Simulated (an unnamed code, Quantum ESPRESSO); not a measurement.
# WN2 (P-6m2): Raman and infrared activity

Aim: Raman and infrared lines of WN2 (P-6m2).

Calculated with Quantum ESPRESSO 8.0 development, patched; DFT LDA, scalar-relativistic, plane waves, PseudoDojo norm-conserving pseudopotentials.

## 1. The structure

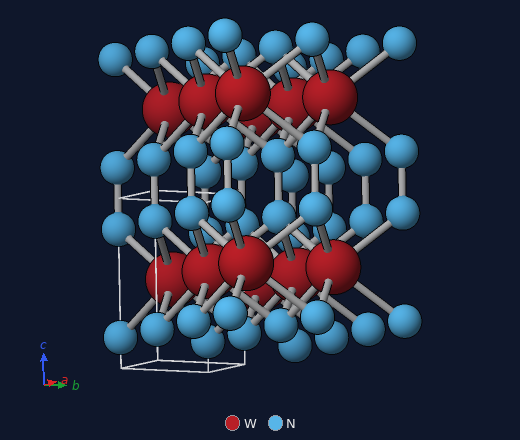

The cell as given, slightly off an axis (tungsten red, nitrogen blue). 3×2×2 cells are drawn. Bonds to atoms that aren't drawn are left out. Some periodic images of atoms are drawn too.

## 2. A probe with smearing

A cheap run with smearing and empty bands tells whether the crystal has a gap, which decides between fixed occupations and smearing later on.

Contents of probe.in:

```
 &control
    calculation='scf',
    prefix='x',
    outdir='./tmp',
    pseudo_dir='./pseudo',
    tprnfor=.true.,
    tstress=.true.,
    verbosity='high',
 /
 &system
    ibrav=0,
    nat=3,
    ntyp=2,
    ecutwfc=72.0,
    occupations='smearing',
    smearing='gaussian',
    degauss=0.01,
 /
 &electrons
    conv_thr=1.0d-07,
    mixing_beta=0.7,
    electron_maxstep=100,
 /
ATOMIC_SPECIES
 W     183.8400  W.upf
 N      14.0070  N.upf
CELL_PARAMETERS angstrom
     2.916411720    0.000000000    0.000000000
    -1.458205860    2.525686640    0.000000000
     0.000000000    0.000000000    3.901108730
ATOMIC_POSITIONS crystal
 W      0.666666670   0.333333330   0.500000000
 N      0.000000000   0.000000000   0.818249040
 N      0.000000000   0.000000000   0.181750960
K_POINTS automatic
 9 9 6 0 0 0
```

On the command line:

```sh
$ OMP_NUM_THREADS=1 mpirun -n 8 pw.x -nk 8 -in probe.in > probe.out
```

The program printed:

```text
[banners, grids, parts of the stress and lines that vanish by symmetry left out]
Program PWSCF v.8.0dev
     Message from routine setup:
     using ibrav=0 with symmetry is DISCOURAGED, use correct ibrav instead
[...]
kinetic-energy cutoff     =      72.0000  Ry
     charge density cutoff     =     288.0000  Ry
     scf convergence threshold =      1.0E-07
[...]
Exchange-correlation= SLA-PW-NOGX-NOGC
                           (   1   4   0   0   0   0   0)
[...]
12 Sym. Ops. (no inversion) found
[...]
(     0          1          0      )
                  (     0          0          1      )
[...]
(  0.0000000  1.0000000  0.0000000 )
                  (  0.0000000  0.0000000  1.0000000 )
[...]
(     1          1          0      )
                  (     0          0         -1      )
[...]
(    -1          0          0      )
                  (     0          0          1      )
[...]
( -0.8660254 -0.5000000  0.0000000 )
                  (  0.0000000  0.0000000  1.0000000 )
[...]
number of k points=    48  Gaussian smearing, width (Ry)=  0.0100
[...]
End of self-consistent calculation
[...]
the Fermi energy is    17.8755 ev
!    total energy              =    -193.42048735 Ry
[...]
convergence has been achieved in   8 iterations
[...]
atom    1 type  1   force =     0.00000000    0.00000000    0.00000000
     atom    2 type  2   force =     0.00000000   -0.00000000   -0.00539230
     atom    3 type  2   force =     0.00000000   -0.00000000    0.00539230
[...]
Total force =     0.007626     Total SCF correction =     0.000048
[...]
total   stress  (Ry/bohr**3)                   (kbar)     P=     -138.89
[...]
XML data file, charge density, pseudopotentials, collected wavefunctions

   JOB DONE.
```

Run time: 3.5 s. Hardware: 8 MPI ranks of Arm Neoverse V1, shared host; 28 s of CPU time.

This step gave:

```
volume per atom   : 9.578 Å³
pressure          : -13.89 GPa
gap on the k-mesh : 1.260 eV
```

A gap of 1.3 eV opens on this mesh, so the crystal is taken as an insulator; the start stands at -14 GPa.

## 3. Relaxing the cell and atoms

Frequencies change by per cents with a per cent of volume, so the structure is first brought to rest at this level of theory.

Contents of relax.in:

```
 &control
    calculation='vc-relax',
    prefix='x',
    outdir='./tmp',
    pseudo_dir='./pseudo',
    tprnfor=.true.,
    tstress=.true.,
    forc_conv_thr=2.0d-05,
    etot_conv_thr=1.0d-07,
    nstep=40,
 /
 &system
    ibrav=0,
    nat=3,
    ntyp=2,
    ecutwfc=72.0,
    occupations='fixed',
    nbnd=14,
 /
 &electrons
    conv_thr=1.0d-11,
    mixing_beta=0.7,
    electron_maxstep=100,
 /
 &ions
 /
 &cell
    press_conv_thr=0.2,
 /
ATOMIC_SPECIES
 W     183.8400  W.upf
 N      14.0070  N.upf
CELL_PARAMETERS angstrom
     2.916411720    0.000000000    0.000000000
    -1.458205860    2.525686640    0.000000000
     0.000000000    0.000000000    3.901108730
ATOMIC_POSITIONS crystal
 W      0.666666670   0.333333330   0.500000000
 N      0.000000000   0.000000000   0.818249040
 N      0.000000000   0.000000000   0.181750960
K_POINTS automatic
 9 9 6 0 0 0
```

On the command line:

```sh
$ OMP_NUM_THREADS=1 mpirun -n 8 pw.x -nk 8 -in relax.in > relax.out
```

The program printed:

```text
[banners, grids, parts of the stress and lines that vanish by symmetry left out]
[banner, memory and clock lines left out]
Program PWSCF v.8.0dev

[...]
kinetic-energy cutoff     =      72.0000  Ry
     charge density cutoff     =     288.0000  Ry
     scf convergence threshold =      1.0E-11
[...]
energy convergence thresh.=      1.0E-07
     force convergence thresh. =      2.0E-05
     press convergence thresh. =      2.0E-01
     Exchange-correlation= SLA-PW-NOGX-NOGC
                           (   1   4   0   0   0   0   0)
[...]
12 Sym. Ops. (no inversion) found
[...]
number of k points=    48
[...]
c_bands: 1 eigenvalues not converged on the other pools
[...]
c_bands: 1 eigenvalues not converged on the other pools
[...]
End of self-consistent calculation
[...]
highest occupied, lowest unoccupied level (ev):    17.2953   18.5557
!    total energy              =    -193.42048741 Ry
[...]
convergence has been achieved in  13 iterations
[...]
atom    1 type  1   force =     0.00000000    0.00000000    0.00000000
     atom    2 type  2   force =     0.00000000   -0.00000000   -0.00540055
     atom    3 type  2   force =     0.00000000   -0.00000000    0.00540055
     Total force =     0.007638     Total SCF correction =     0.000001
[...]
total   stress  (Ry/bohr**3)                   (kbar)     P=     -138.91
[...]
number of bfgs steps    =   0
[...]
CELL_PARAMETERS (angstrom)
[...]
ATOMIC_POSITIONS (crystal)
W                0.6666666700        0.3333333300        0.5000000000
N               -0.0000000000       -0.0000000000        0.8175164664
N                0.0000000000       -0.0000000000        0.1824835336
[...]
New effective cutoffs (rho, wfc):  302.11   75.58
[...]
End of self-consistent calculation
[...]
highest occupied, lowest unoccupied level (ev):    18.9219   20.2626
!    total energy              =    -193.42021143 Ry
[...]
convergence has been achieved in  10 iterations
[...]
atom    1 type  1   force =    -0.00000000   -0.00000000   -0.00000000
     atom    2 type  2   force =    -0.00000000   -0.00000000    0.01322993
     atom    3 type  2   force =     0.00000000    0.00000000   -0.01322993
     Total force =     0.018710     Total SCF correction =     0.000002
[...]
total   stress  (Ry/bohr**3)                   (kbar)     P=      162.45
[...]
number of bfgs steps    =   1
[...]
CELL_PARAMETERS (angstrom)
[...]
ATOMIC_POSITIONS (crystal)
W                0.6666666700        0.3333333300        0.5000000000
[...]
New effective cutoffs (rho, wfc):  294.76   73.72
[...]
End of self-consistent calculation
[...]
highest occupied, lowest unoccupied level (ev):    18.0751   19.3754
!    total energy              =    -193.42380466 Ry
[...]
convergence has been achieved in   8 iterations
[...]
atom    1 type  1   force =     0.00000000    0.00000000    0.00000000
     atom    2 type  2   force =     0.00000000   -0.00000000    0.00297236
     atom    3 type  2   force =    -0.00000000    0.00000000   -0.00297236
     Total force =     0.004204     Total SCF correction =     0.000005
[...]
total   stress  (Ry/bohr**3)                   (kbar)     P=       -3.64
[...]
number of bfgs steps    =   1
[...]
End of self-consistent calculation
[...]
highest occupied, lowest unoccupied level (ev):    18.1552   19.4779
!    total energy              =    -193.42393757 Ry
[...]
convergence has been achieved in   8 iterations
[...]
atom    1 type  1   force =     0.00000000    0.00000000    0.00000000
     atom    2 type  2   force =    -0.00000000    0.00000000   -0.00149158
     atom    3 type  2   force =     0.00000000    0.00000000    0.00149158
     Total force =     0.002109     Total SCF correction =     0.000002
[...]
total   stress  (Ry/bohr**3)                   (kbar)     P=        0.52
[...]
number of bfgs steps    =   3
[...]
CELL_PARAMETERS (angstrom)
[...]
ATOMIC_POSITIONS (crystal)
[...]
New effective cutoffs (rho, wfc):  296.04   74.13
[...]
End of self-consistent calculation
[...]
highest occupied, lowest unoccupied level (ev):    18.1462   19.4803
!    total energy              =    -193.42393933 Ry
[...]
convergence has been achieved in   7 iterations
[...]
atom    1 type  1   force =    -0.00000000   -0.00000000   -0.00000000
     atom    2 type  2   force =    -0.00000000   -0.00000000    0.00001213
     atom    3 type  2   force =    -0.00000000   -0.00000000   -0.00001213
     Total force =     0.000017     Total SCF correction =     0.000001
[...]
total   stress  (Ry/bohr**3)                   (kbar)     P=       -0.04
[...]
number of bfgs steps    =   4
[...]
small trust_radius: resetting bfgs history
[...]
CELL_PARAMETERS (angstrom)
[...]
ATOMIC_POSITIONS (crystal)
[...]
New effective cutoffs (rho, wfc):  296.04   74.13
[...]
End of self-consistent calculation
[...]
highest occupied, lowest unoccupied level (ev):    18.1466   19.4806
!    total energy              =    -193.42393933 Ry
[...]
convergence has been achieved in   5 iterations
[...]
atom    1 type  1   force =     0.00000000    0.00000000    0.00000000
     atom    2 type  2   force =    -0.00000000    0.00000000   -0.00000578
     atom    3 type  2   force =     0.00000000   -0.00000000    0.00000578
     Total force =     0.000008     Total SCF correction =     0.000000
[...]
total   stress  (Ry/bohr**3)                   (kbar)     P=        0.04
[...]
bfgs converged in   7 scf cycles and   5 bfgs steps
[...]
End of BFGS Geometry Optimization
     Final enthalpy           =    -193.4239393271 Ry
     File ./tmp/x.bfgs deleted, as requested
[...]
CELL_PARAMETERS (angstrom)
[...]
ATOMIC_POSITIONS (crystal)
[...]
N               -0.0000000000       -0.0000000000        0.8186913150
N                0.0000000000        0.0000000000        0.1813086850
[...]
Final scf calculation at the relaxed structure.
[...]
kinetic-energy cutoff     =      72.0000  Ry
     charge density cutoff     =     288.0000  Ry
     scf convergence threshold =      1.0E-13
[...]
press convergence thresh. =      2.0E-01
     Exchange-correlation= SLA-PW-NOGX-NOGC
                           (   1   4   0   0   0   0   0)
[...]
12 Sym. Ops. (no inversion) found
[...]
number of k points=    48
[...]
c_bands: 1 eigenvalues not converged on the other pools
[...]
c_bands: 1 eigenvalues not converged on the other pools
[...]
End of self-consistent calculation
[...]
highest occupied, lowest unoccupied level (ev):    18.1468   19.4812
!    total energy              =    -193.42354938 Ry
[...]
convergence has been achieved in  14 iterations
[...]
atom    1 type  1   force =     0.00000000    0.00000000    0.00000000
     atom    2 type  2   force =     0.00000000   -0.00000000    0.00012136
     atom    3 type  2   force =    -0.00000000    0.00000000   -0.00012136
     Total force =     0.000172     Total SCF correction =     0.000000
[...]
total   stress  (Ry/bohr**3)                   (kbar)     P=       -2.38
[...]
XML data file, charge density, pseudopotentials, collected wavefunctions
```

Run time: 24 s. Hardware: 8 MPI ranks; 3.2 min of CPU time.

The steps of the relaxation:

```tsv
step	energy less that of the first step (eV)	largest force (eV/Å)	pressure (GPa)	volume (Å³)
1	0.0000	0.1389	-13.89	28.74
2	0.0038	0.3402	16.24	26.75
3	-0.0451	0.0764	-0.36	27.75
4	-0.0468	0.0994	0.01	27.68
5	-0.0469	0.0384	0.05	27.67
6	-0.0470	0.0003	0.00	27.68
7	-0.0470	0.0001	0.00	27.68
8	-0.0417	0.0031	-0.24	27.68
```

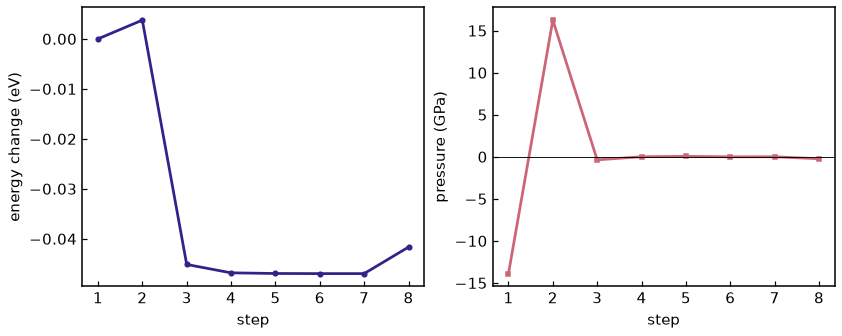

Energy and pressure along the relaxation.

```tsv
conventional cell, symmetrised	before	after	change
a (Å)	2.916	2.874	-1.5 %
b (Å)	2.916	2.874	-1.5 %
c (Å)	3.901	3.869	-0.8 %
volume (Å³/atom)	9.58	9.23	-3.7 %
```

Final coordinates:

```
W N
1.0
     2.87408    0.00000    0.00000
    -1.43704    2.48903    0.00000
     0.00000    0.00000    3.86895
W N
1 2
Direct
  0.66667 0.33333 0.50000
  0.00000 0.00000 0.81869
  0.00000 0.00000 0.18131
```

The last row of the table of steps is pw.x's closing run on a basis chosen anew for the final cell, so its energy can jump.

Numbers from this step:

```yaml
volume_per_atom: 9.226 Å³
pressure: -0.2383 GPa
gap_on_the_k_mesh: 1.334 eV
```

The volume changes by -3.7 % from the cell with which this run began.

## 4. Self-consistent run for the response

Perturbation theory inherits every error of the wavefunctions, so the threshold is set near the limit of the arithmetic. With a gap, occupations are fixed, which also allows the response to an electric field.

Contents of scf.in:

```
 &control
    calculation='scf',
    prefix='x',
    outdir='./tmp',
    pseudo_dir='./pseudo',
    tprnfor=.true.,
    tstress=.true.,
 /
 &system
    ibrav=0,
    nat=3,
    ntyp=2,
    ecutwfc=72.0,
    occupations='fixed',
    nbnd=14,
 /
 &electrons
    conv_thr=1.0d-12,
    mixing_beta=0.7,
    electron_maxstep=100,
 /
ATOMIC_SPECIES
 W     183.8400  W.upf
 N      14.0070  N.upf
CELL_PARAMETERS angstrom
     2.874084811    0.000000000    0.000000000
    -1.437042405    2.489030459    0.000000000
     0.000000000    0.000000000    3.868954033
ATOMIC_POSITIONS crystal
 W      0.666666667   0.333333333   0.500000000
 N      0.000000000   0.000000000   0.818691315
 N      0.000000000   0.000000000   0.181308685
K_POINTS automatic
 9 9 6 0 0 0
```

On the command line:

```sh
$ OMP_NUM_THREADS=1 mpirun -n 8 pw.x -nk 8 -in scf.in > scf.out
```

The program printed:

```text
[banners, grids, parts of the stress and lines that vanish by symmetry left out]
[banner, memory and clock lines left out]
Program PWSCF v.8.0dev

[...]
kinetic-energy cutoff     =      72.0000  Ry
     charge density cutoff     =     288.0000  Ry
     scf convergence threshold =      1.0E-12
[...]
Exchange-correlation= SLA-PW-NOGX-NOGC
                           (   1   4   0   0   0   0   0)
[...]
12 Sym. Ops. (no inversion) found
[...]
number of k points=    48
[...]
c_bands: 2 eigenvalues not converged on the other pools
[...]
c_bands: 1 eigenvalues not converged on the other pools
[...]
End of self-consistent calculation
[...]
highest occupied, lowest unoccupied level (ev):    18.1468   19.4812
!    total energy              =    -193.42354939 Ry
[...]
convergence has been achieved in  14 iterations
[...]
atom    1 type  1   force =     0.00000000    0.00000000    0.00000000
     atom    2 type  2   force =     0.00000000    0.00000000    0.00012143
     atom    3 type  2   force =    -0.00000000    0.00000000   -0.00012143
     Total force =     0.000172     Total SCF correction =     0.000000
[...]
total   stress  (Ry/bohr**3)                   (kbar)     P=       -2.38
[...]
XML data file, charge density, pseudopotentials, collected wavefunctions
```

It took 5 s on 8 MPI ranks; 40 s of CPU time.

The cell stands at -0.24 GPa, close enough for stiff modes, while soft ones can move.

(Part 1 of 3 ends here.)

[Host names and launcher messages were left out of these logs when they were recorded.]

[Logs are printed without paths, hosts, clocks, repeated set-up lines and the standing remarks that a program may print on its own settings, such as how far it seeks lower states.]

[Hosts, paths, dates, database ids (printed as entryN), source tags and the programs' standing remarks are cut or masked in the printed files.]
